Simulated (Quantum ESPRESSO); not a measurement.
# Band extrema and thermoelectric coefficients of BeSe, part 4 of 5

Wanted: the gap, valleys, effective masses and constant-relaxation-time transport of BeSe.

Quantum ESPRESSO 7.5; DFT LDA, scalar-relativistic, plane waves, GBRV ultrasoft pseudopotentials.

So far, gap on the ground-state mesh (eV): step 2 (a first look on a coarse mesh) 2.37; step 3 (relaxation) 2.39. The relaxed cell has a = 5.085 Å (conventional setting).

The database entry behind the starting cell differs from later determinations by our own check (about 1.3 % short), so it need not match the best structure at ambient conditions.

## 6. Bands along a path

Eigenvalues along a path through the zone show the dispersion between the points of the mesh.

A path through the symmetry points, for the eye.

Input file bands.in:

```
&control
  verbosity = 'high'
   calculation = 'bands'
   prefix = 'x'
   outdir = './tmp'
   pseudo_dir = './pseudo'
/
&system
  nbnd = 13
   ibrav = 0
   nat = 2
   ntyp = 2
   ecutwfc = 45.0
   ecutrho = 270.0
   occupations = 'fixed'
/
&electrons
  diago_full_acc = .true.
  diago_thr_init = 1.0d-9
   conv_thr = 1.0d-12
   mixing_beta = 0.7
   electron_maxstep = 100
/
ATOMIC_SPECIES
 Be      9.0122  Be.upf
 Se     78.9710  Se.upf
CELL_PARAMETERS angstrom
     0.000000000    2.542290231    2.542290231
     2.542290231    0.000000000    2.542290231
     2.542290231    2.542290231    0.000000000
ATOMIC_POSITIONS crystal
 Be     0.000000000   0.000000000   0.000000000
 Se     0.250000000   0.250000000   0.250000000
K_POINTS crystal
 50
   0.000000000  0.000000000  0.000000000 1
  -0.062500000 -0.062500000  0.000000000 1
  -0.125000000 -0.125000000  0.000000000 1
  -0.187500000 -0.187500000  0.000000000 1
  -0.250000000 -0.250000000  0.000000000 1
  -0.312500000 -0.312500000  0.000000000 1
  -0.375000000 -0.375000000  0.000000000 1
  -0.437500000 -0.437500000  0.000000000 1
      [... 42 more points cut here ...]
```

The run is started by

```
OMP_NUM_THREADS=1 mpirun -n 4 pw.x -nk 4 -in bands.in > bands.out
```

Output:

```text
[banner, memory and clock lines left out]
Program PWSCF v.7.5

     Atomic positions and unit cell read from directory:
     ./tmp/x.save/

     Message from routine setup:
     using ibrav=0 with symmetry is DISCOURAGED, use correct ibrav instead

     G-vector sticks info

     bravais-lattice index     =            0
     lattice parameter (alat)  =       6.7942  a.u.
     unit-cell volume          =     221.7696 (a.u.)^3
     number of atoms/cell      =            2
     number of atomic types    =            2
     number of electrons       =        10.00
     number of Kohn-Sham states=           13
     kinetic-energy cutoff     =      45.0000  Ry
     charge density cutoff     =     270.0000  Ry
     Exchange-correlation= SLA  PZ   NOGX NOGC
                           (   1   1   0   0   0   0   0)

     celldm(1)=   6.794210  celldm(2)=   0.000000  celldm(3)=   0.000000
     celldm(4)=   0.000000  celldm(5)=   0.000000  celldm(6)=   0.000000

     crystal axes: (cart. coord. in units of alat)
               a(1) = (   0.000000   0.707107   0.707107 )
               a(2) = (   0.707107   0.000000   0.707107 )
               a(3) = (   0.707107   0.707107   0.000000 )

     reciprocal axes: (cart. coord. in units 2 pi/alat)
               b(1) = ( -0.707107  0.707107  0.707107 )
               b(2) = (  0.707107 -0.707107  0.707107 )
               b(3) = (  0.707107  0.707107 -0.707107 )

     PseudoPot. # 1 for Be read from file:
     ./pseudo/Be.upf
     Pseudo is Ultrasoft, Zval =  4.0
     Using radial grid of  769 points,  6 beta functions with:
                l(1) =   0
                l(2) =   0
                l(3) =   0
                l(4) =   1
                l(5) =   1
                l(6) =   2
     Q(r) pseudized with 10 coefficients,  rinner =    1.000   1.000   1.000
                                                       1.000   1.000

     PseudoPot. # 2 for Se read from file:
     ./pseudo/Se.upf
     Pseudo is Ultrasoft + core correction, Zval =  6.0
     Using radial grid of  877 points,  6 beta functions with:
                l(1) =   0
                l(2) =   0
                l(3) =   1
                l(4) =   1
                l(5) =   2
                l(6) =   2
     Q(r) pseudized with  8 coefficients,  rinner =    1.300   1.300   1.300
                                                       1.300   1.300

     atomic species   valence    mass     pseudopotential
     Be                4.00     9.01220     Be( 1.00)
     Se                6.00    78.97100     Se( 1.00)

     24 Sym. Ops. (no inversion) found

   Cartesian axes

     site n.     atom                  positions (alat units)
         1        Be     tau(   1) = (   0.0000000   0.0000000   0.0000000  )
         2        Se     tau(   2) = (   0.3535534   0.3535534   0.3535534  )

   Crystallographic axes

     site n.     atom                  positions (cryst. coord.)
         1        Be     tau(   1) = (  0.0000000  0.0000000  0.0000000  )
         2        Se     tau(   2) = (  0.2500000  0.2500000  0.2500000  )

     number of k points=    50
                       cart. coord. in units 2pi/alat
        k(    1) = (   0.0000000   0.0000000   0.0000000), wk =   0.0400000
        k(    2) = (   0.0000000   0.0000000  -0.0883883), wk =   0.0400000
        k(    3) = (   0.0000000   0.0000000  -0.1767767), wk =   0.0400000
        k(    4) = (  -0.0000000   0.0000000  -0.2651650), wk =   0.0400000
        k(    5) = (   0.0000000   0.0000000  -0.3535534), wk =   0.0400000
        k(    6) = (   0.0000000  -0.0000000  -0.4419417), wk =   0.0400000
        [...]

                       cryst. coord.
        k(    1) = (   0.0000000   0.0000000   0.0000000), wk =   0.0400000
        k(    2) = (  -0.0625000  -0.0625000   0.0000000), wk =   0.0400000
        k(    3) = (  -0.1250000  -0.1250000   0.0000000), wk =   0.0400000
        k(    4) = (  -0.1875000  -0.1875000   0.0000000), wk =   0.0400000
        k(    5) = (  -0.2500000  -0.2500000   0.0000000), wk =   0.0400000
        k(    6) = (  -0.3125000  -0.3125000   0.0000000), wk =   0.0400000
        [...]

     Dense  grid:    16529 G-vectors     FFT dimensions: (  36,  36,  36)

     Smooth grid:     9185 G-vectors     FFT dimensions: (  30,  30,  30)

     Dynamical RAM for                 wfc:       0.22 MB

     Dynamical RAM for     wfc (w. buffer):       0.22 MB

     Dynamical RAM for           str. fact:       0.50 MB

     Dynamical RAM for           local pot:       0.00 MB

     Dynamical RAM for          nlocal pot:       0.55 MB

     Dynamical RAM for                qrad:       2.64 MB

     Dynamical RAM for          rho,v,vnew:       1.82 MB

     Dynamical RAM for           G-vectors:       1.02 MB

     Dynamical RAM for          h,s,v(r/c):       0.03 MB

     Dynamical RAM for          <psi|beta>:       0.01 MB

     Dynamical RAM for                 psi:       0.45 MB

     Dynamical RAM for                hpsi:       0.45 MB

     Dynamical RAM for                spsi:       0.45 MB

     Dynamical RAM for      wfcinit/wfcrot:       0.45 MB

     Dynamical RAM for           addusdens:      11.98 MB

     The potential is recalculated from file :
     ./tmp/x.save/charge-density

     Starting wfcs are    9 randomized atomic wfcs +    4 random wfcs

     Band Structure Calculation
     Davidson diagonalization with overlap

     Computing kpt #:     1  of    13 on this pool

     Computing kpt #:     2  of    13 on this pool

     Computing kpt #:     3  of    13 on this pool

     Computing kpt #:     4  of    13 on this pool

     Computing kpt #:     5  of    13 on this pool

     Computing kpt #:     6  of    13 on this pool

     Computing kpt #:     7  of    13 on this pool

     Computing kpt #:     8  of    13 on this pool

     Computing kpt #:     9  of    13 on this pool

     Computing kpt #:    10  of    13 on this pool

     Computing kpt #:    11  of    13 on this pool

     Computing kpt #:    12  of    13 on this pool

     Computing kpt #:    13  of    13 on this pool

     ethr =  1.00E-09,  avg # of iterations = 48.8

     End of band structure calculation

          k = 0.0000 0.0000 0.0000 (  1139 PWs)   bands (ev):

   -92.2814  -8.4724   5.5964   5.5964   5.5964  10.0196  10.5383  10.5383
    10.5383  17.6562  18.3175  18.3175  20.1319

          k = 0.0000 0.0000-0.0884 (  1127 PWs)   bands (ev):

   -92.2814  -8.4181   5.2465   5.4049   5.4049  10.1325  10.7200  10.8194
    10.8194  17.1276  17.9294  18.4017  20.2947

          k = 0.0000 0.0000-0.1768 (  1151 PWs)   bands (ev):

   -92.2814  -8.2584   4.4463   4.9417   4.9417   9.9698  11.4470  11.5482
    11.5482  15.7136  18.4216  18.6539  20.7844

          k =-0.0000 0.0000-0.2652 (  1134 PWs)   bands (ev):

   -92.2814  -8.0037   3.5070   4.3875   4.3875   9.6321  11.8694  12.5362
    12.5362  15.1054  19.0726  19.1428  21.6020

     [... levels at further points cut ...]
          k = 0.0000 0.0000-0.7071 (  1138 PWs)   bands (ev):

   -92.2814  -6.5687   0.3496   2.8000   2.8000   7.9881   9.7357  17.4600
    17.4600  20.4732  20.4768  22.1841  22.1841

     XML data file, pseudopotentials, collected wavefunctions
```

Run time: 5.4 s. Hardware: 4 MPI ranks of Arm Neoverse V1, shared host; peak memory 0.09 GiB; 22 s of CPU time.

The electronic bands at the labelled points (eV, zero at the Fermi or highest occupied level of the dense run; v1 is the highest filled band, c1 the lowest empty one):

```
    point     v3     v2     v1    c1    c2     c3     c4
        Γ   0.00   0.00   0.00  4.42  4.94   4.94   4.94
        X  -5.25  -2.80  -2.80  2.39  4.14  11.86  11.86
        U  -4.79  -4.25  -2.34  3.60  6.81   9.79  10.15
jump to K  -4.79  -4.25  -2.34  3.60  6.81   9.79  10.15
        Γ   0.00   0.00   0.00  4.42  4.94   4.94   4.94
        L  -5.95  -1.13  -1.13  4.38  5.91   5.91   9.87
        W  -4.51  -4.03  -3.50  6.06  7.11   7.26   8.23
        X  -5.25  -2.80  -2.80  2.39  4.14  11.86  11.86
```

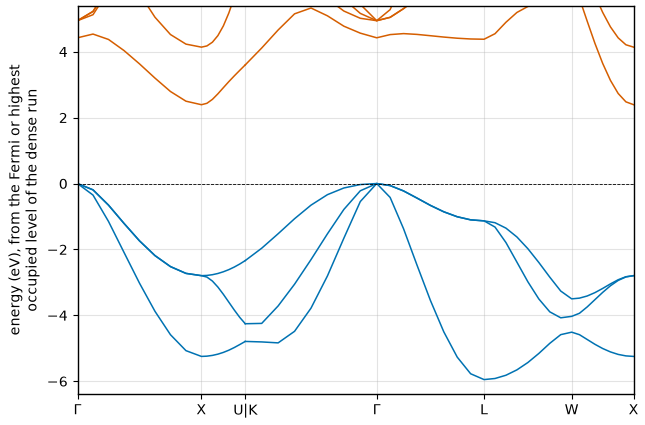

Electronic bands along the path; lines of filled and empty bands in two colours.

On this path the gap is indirect, 2.39 eV, with the valence top at Γ and the conduction bottom at X. The least direct gap is 4.42 eV.

## 7. Effective masses

The curvature is taken from levels at small steps around each extremum, in 13 directions and at two step lengths.

bands.in: that of step 6 with these lines changed.

```diff
@@ -34,11 +34,11 @@
 K_POINTS crystal
- 50
-   0.000000000  0.000000000  0.000000000 1
-  -0.062500000 -0.062500000  0.000000000 1
-  -0.125000000 -0.125000000  0.000000000 1
-  -0.187500000 -0.187500000  0.000000000 1
-  -0.250000000 -0.250000000  0.000000000 1
-  -0.312500000 -0.312500000  0.000000000 1
-  -0.375000000 -0.375000000  0.000000000 1
-  -0.437500000 -0.437500000  0.000000000 1
-      [... 42 more points cut here ...]
+ 106
+   0.000000000 -0.500000000 -0.500000000 1
+   0.000000000 -0.483815278 -0.483815278 1
+   0.016184722 -0.500000000 -0.483815278 1
+   0.016184722 -0.483815278 -0.500000000 1
+   0.011444327 -0.488555673 -0.477111346 1
+  -0.011444327 -0.488555673 -0.500000000 1
+   0.011444327 -0.477111346 -0.488555673 1
+  -0.011444327 -0.500000000 -0.488555673 1
+      [... 98 more points cut here ...]
```

Output:

```text
[banner, memory and clock lines left out]
Program PWSCF v.7.5

     Atomic positions and unit cell read from directory:
     ./tmp/x.save/

     Message from routine setup:
     using ibrav=0 with symmetry is DISCOURAGED, use correct ibrav instead

     G-vector sticks info

     bravais-lattice index     =            0
     lattice parameter (alat)  =       6.7942  a.u.
     unit-cell volume          =     221.7696 (a.u.)^3
     number of atoms/cell      =            2
     number of atomic types    =            2
     number of electrons       =        10.00
     number of Kohn-Sham states=           13
     kinetic-energy cutoff     =      45.0000  Ry
     charge density cutoff     =     270.0000  Ry
     Exchange-correlation= SLA  PZ   NOGX NOGC
                           (   1   1   0   0   0   0   0)

     celldm(1)=   6.794210  celldm(2)=   0.000000  celldm(3)=   0.000000
     celldm(4)=   0.000000  celldm(5)=   0.000000  celldm(6)=   0.000000

     crystal axes: (cart. coord. in units of alat)
               a(1) = (   0.000000   0.707107   0.707107 )
               a(2) = (   0.707107   0.000000   0.707107 )
               a(3) = (   0.707107   0.707107   0.000000 )

     reciprocal axes: (cart. coord. in units 2 pi/alat)
               b(1) = ( -0.707107  0.707107  0.707107 )
               b(2) = (  0.707107 -0.707107  0.707107 )
               b(3) = (  0.707107  0.707107 -0.707107 )

     PseudoPot. # 1 for Be read from file:
     ./pseudo/Be.upf
     Pseudo is Ultrasoft, Zval =  4.0
     Using radial grid of  769 points,  6 beta functions with:
                l(1) =   0
                l(2) =   0
                l(3) =   0
                l(4) =   1
                l(5) =   1
                l(6) =   2
     Q(r) pseudized with 10 coefficients,  rinner =    1.000   1.000   1.000
                                                       1.000   1.000

     PseudoPot. # 2 for Se read from file:
     ./pseudo/Se.upf
     Pseudo is Ultrasoft + core correction, Zval =  6.0
     Using radial grid of  877 points,  6 beta functions with:
                l(1) =   0
                l(2) =   0
                l(3) =   1
                l(4) =   1
                l(5) =   2
                l(6) =   2
     Q(r) pseudized with  8 coefficients,  rinner =    1.300   1.300   1.300
                                                       1.300   1.300

     atomic species   valence    mass     pseudopotential
     Be                4.00     9.01220     Be( 1.00)
     Se                6.00    78.97100     Se( 1.00)

     24 Sym. Ops. (no inversion) found

   Cartesian axes

     site n.     atom                  positions (alat units)
         1        Be     tau(   1) = (   0.0000000   0.0000000   0.0000000  )
         2        Se     tau(   2) = (   0.3535534   0.3535534   0.3535534  )

   Crystallographic axes

     site n.     atom                  positions (cryst. coord.)
         1        Be     tau(   1) = (  0.0000000  0.0000000  0.0000000  )
         2        Se     tau(   2) = (  0.2500000  0.2500000  0.2500000  )

     number of k points=   106
                       cart. coord. in units 2pi/alat
        k(    1) = (  -0.7071068   0.0000000   0.0000000), wk =   0.0188679
        k(    2) = (  -0.6842181   0.0000000  -0.0000000), wk =   0.0188679
        k(    3) = (  -0.7071068   0.0228887  -0.0000000), wk =   0.0188679
        k(    4) = (  -0.7071068   0.0000000   0.0228887), wk =   0.0188679
        k(    5) = (  -0.6909221   0.0161847  -0.0000000), wk =   0.0188679
        k(    6) = (  -0.6909221  -0.0161847  -0.0000000), wk =   0.0188679
        [...]

                       cryst. coord.
        k(    1) = (   0.0000000  -0.5000000  -0.5000000), wk =   0.0188679
        k(    2) = (  -0.0000000  -0.4838153  -0.4838153), wk =   0.0188679
        k(    3) = (   0.0161847  -0.5000000  -0.4838153), wk =   0.0188679
        k(    4) = (   0.0161847  -0.4838153  -0.5000000), wk =   0.0188679
        k(    5) = (   0.0114443  -0.4885557  -0.4771113), wk =   0.0188679
        k(    6) = (  -0.0114443  -0.4885557  -0.5000000), wk =   0.0188679
        [...]

     Dense  grid:    16529 G-vectors     FFT dimensions: (  36,  36,  36)

     Smooth grid:     9185 G-vectors     FFT dimensions: (  30,  30,  30)

     Dynamical RAM for                 wfc:       0.22 MB

     Dynamical RAM for     wfc (w. buffer):       0.22 MB

     Dynamical RAM for           str. fact:       0.50 MB

     Dynamical RAM for           local pot:       0.00 MB

     Dynamical RAM for          nlocal pot:       0.55 MB

     Dynamical RAM for                qrad:       2.64 MB

     Dynamical RAM for          rho,v,vnew:       1.82 MB

     Dynamical RAM for           G-vectors:       1.02 MB

     Dynamical RAM for          h,s,v(r/c):       0.03 MB

     Dynamical RAM for          <psi|beta>:       0.01 MB

     Dynamical RAM for                 psi:       0.45 MB

     Dynamical RAM for                hpsi:       0.45 MB

     Dynamical RAM for                spsi:       0.45 MB

     Dynamical RAM for      wfcinit/wfcrot:       0.45 MB

     Dynamical RAM for           addusdens:      11.98 MB

     The potential is recalculated from file :
     ./tmp/x.save/charge-density

     Starting wfcs are    9 randomized atomic wfcs +    4 random wfcs

     Band Structure Calculation
     Davidson diagonalization with overlap

     Computing kpt #:     1  of    27 on this pool

     Computing kpt #:     2  of    27 on this pool

     Computing kpt #:     3  of    27 on this pool

     Computing kpt #:     4  of    27 on this pool

     Computing kpt #:     5  of    27 on this pool

     Computing kpt #:     6  of    27 on this pool

     Computing kpt #:     7  of    27 on this pool

     Computing kpt #:     8  of    27 on this pool

     Computing kpt #:     9  of    27 on this pool

     Computing kpt #:    10  of    27 on this pool

     Computing kpt #:    11  of    27 on this pool

     Computing kpt #:    12  of    27 on this pool

     Computing kpt #:    13  of    27 on this pool

     Computing kpt #:    14  of    27 on this pool

     Computing kpt #:    15  of    27 on this pool

     Computing kpt #:    16  of    27 on this pool

[...]
Computing kpt #:    20  of    27 on this pool

     Computing kpt #:    21  of    27 on this pool

     Computing kpt #:    22  of    27 on this pool

     Computing kpt #:    23  of    27 on this pool

     Computing kpt #:    24  of    27 on this pool

     Computing kpt #:    25  of    27 on this pool

     Computing kpt #:    26  of    27 on this pool

     Computing kpt #:    27  of    27 on this pool

     ethr =  1.00E-09,  avg # of iterations = 58.8

     End of band structure calculation

          k =-0.7071 0.0000 0.0000 (  1138 PWs)   bands (ev):

   -92.2814  -6.5687   0.3496   2.8000   2.8000   7.9881   9.7357  17.4600
    17.4600  20.4732  20.4768  22.1841  22.1841

          k =-0.6842 0.0000-0.0000 (  1130 PWs)   bands (ev):

   -92.2813  -6.5759   0.3616   2.8047   2.8047   7.9954   9.7417  17.4263
    17.4263  20.2950  20.6283  22.2248  22.2248

          k =-0.7071 0.0229-0.0000 (  1126 PWs)   bands (ev):

   -92.2813  -6.5683   0.3538   2.7899   2.7910   8.0117   9.7550  17.4294
    17.4419  20.4248  20.4294  22.0964  22.2116

          k =-0.7071 0.0000 0.0229 (  1126 PWs)   bands (ev):

   -92.2813  -6.5683   0.3538   2.7899   2.7910   8.0117   9.7550  17.4294
    17.4419  20.4248  20.4294  22.0964  22.2116

     [... levels at further points cut ...]
          k = 0.0099-0.0099-0.0099 (  1139 PWs)   bands (ev):

   -92.2814  -8.4703   5.5731   5.5932   5.5932  10.0286  10.5436  10.5436
    10.5531  17.6585  18.2882  18.2882  20.1251

     XML data file, pseudopotentials, collected wavefunctions
```

Run time: 9.6 s. Hardware: 4 MPI ranks; peak memory 0.09 GiB.

This step gave:

| Property | Result |
| --- | --- |
| gap | 2.392 eV |
| least direct gap at the extrema | 4.423 eV |

Principal masses from central differences at 0.008 and 0.03 1/Å; none where several bands meet, where no mass tensor could be fitted or where the gap at the point is too small for a parabola; 0.04 and 0.08 1/Å away from Γ, extrapolated to zero step, since the plane-wave count jumps with k. Band extrema:

```
      band  point  k1    k2    k3  valleys in the zone  degeneracy  E - E_VBM (eV)  direct gap there (eV)  m1 (m_e)  m2 (m_e)  m3 (m_e)  DOS mass of one valley (m_e)  conductivity mass (m_e)  non-parabolicity (1/eV)
conduction      X   0  -0.5  -0.5                    3           1           2.392                  5.188     0.257     0.257     0.832                          0.38                    0.334                        -
   valence      Γ   0     0     0                    1           3               0                  4.423         -         -         -                             -                        -                        -
```

Cartesian directions of the cell. Directional masses, by row:

```
      band  point  branch from the edge  offset from the edge (eV)  m along 100 (m_e)  m along 010 (m_e)  m along 001 (m_e)  m along 110 (m_e)  m along 101 (m_e)  m along 011 (m_e)  m along 111 (m_e)
conduction      X                     1                          0              0.832              0.257              0.257              0.393              0.393              0.257              0.334
   valence      Γ                     1                          0              0.445              0.445              0.445               3.47               3.47               3.47               1.06
   valence      Γ                     2                          0              0.445              0.445              0.445              0.445              0.445              0.445               1.06
   valence      Γ                     3                          0              0.237              0.237              0.237              0.162              0.162              0.162              0.146
```

The band alignment (eV, zero at the valence-band maximum):

```
              energy (eV)
conduction X         2.39
   valence Γ         0.00
   valence Γ         0.00
   valence Γ         0.00
```

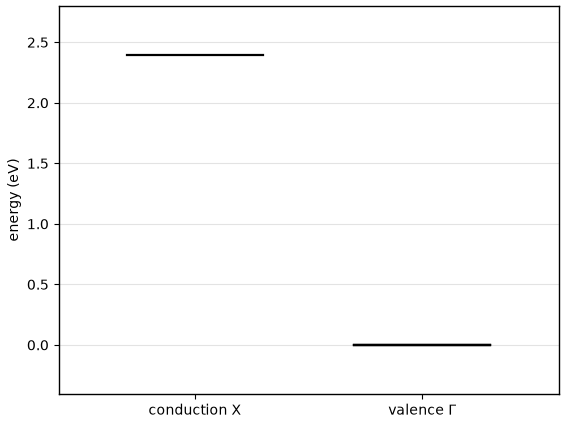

Band alignment.

The refined gap is 2.392 eV, within a few meV of the value on the ground-state mesh. The valence top is threefold here, which spin–orbit coupling would split.

[end of part 4 of 5]

[Launcher and loader lines and one remark on files are left out of these logs.]

[Logs are printed without paths, hosts, clocks, repeated set-up lines and the standing remarks that a program may print on its own settings, such as how far it seeks lower states.]

[Hosts, paths, dates, database ids (printed as entryN), source tags and the programs' standing remarks are cut or masked in the printed files.]
